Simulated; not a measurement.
# Counting the atoms in a cell of CaBr₂

CaBr₂ (space group Pnnm, No. 58); a = 6.342 Å, b = 6.743 Å and c = 4.209 Å. Cell and atoms were relaxed with LDA.

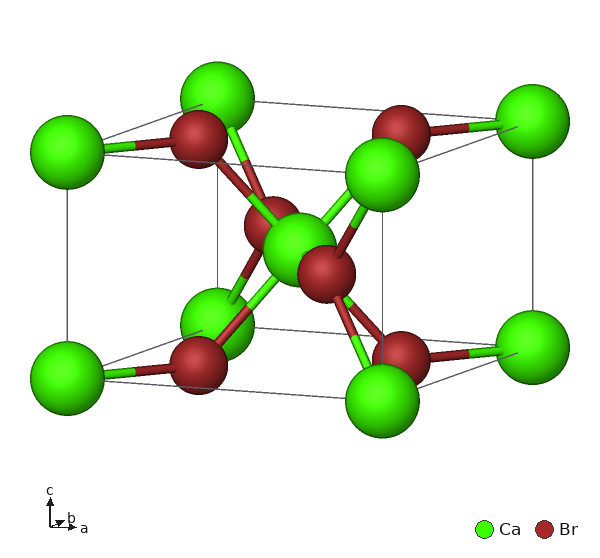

The picture shows more atoms than one cell owns: a corner is shared by eight cells, an edge by four and a face by two. That gives:

| element | place | drawn | share of each | atoms |
| --- | --- | --- | --- | --- |
| Ca | at a corner | 8 | 1/8 | 1 |
| Ca | inside | 1 | 1 | 1 |
| Br | on a face | 4 | 1/2 | 2 |
| Br | inside | 2 | 1 | 2 |

So the cell holds 2 Ca and 4 Br, which is two formula units of CaBr₂.

Its volume is 179.99 Å³ and the atoms in it weigh 399.77 u, so the density is 399.77 × 1.6605 / 179.99 = 3.69 g/cm³.

Measured cost: 29 s on 4 threads of Arm Neoverse N1, shared host (cell relaxation, LDA, CaBr2, 6 atoms, k-mesh 4×4×5, cutoff 420 eV).
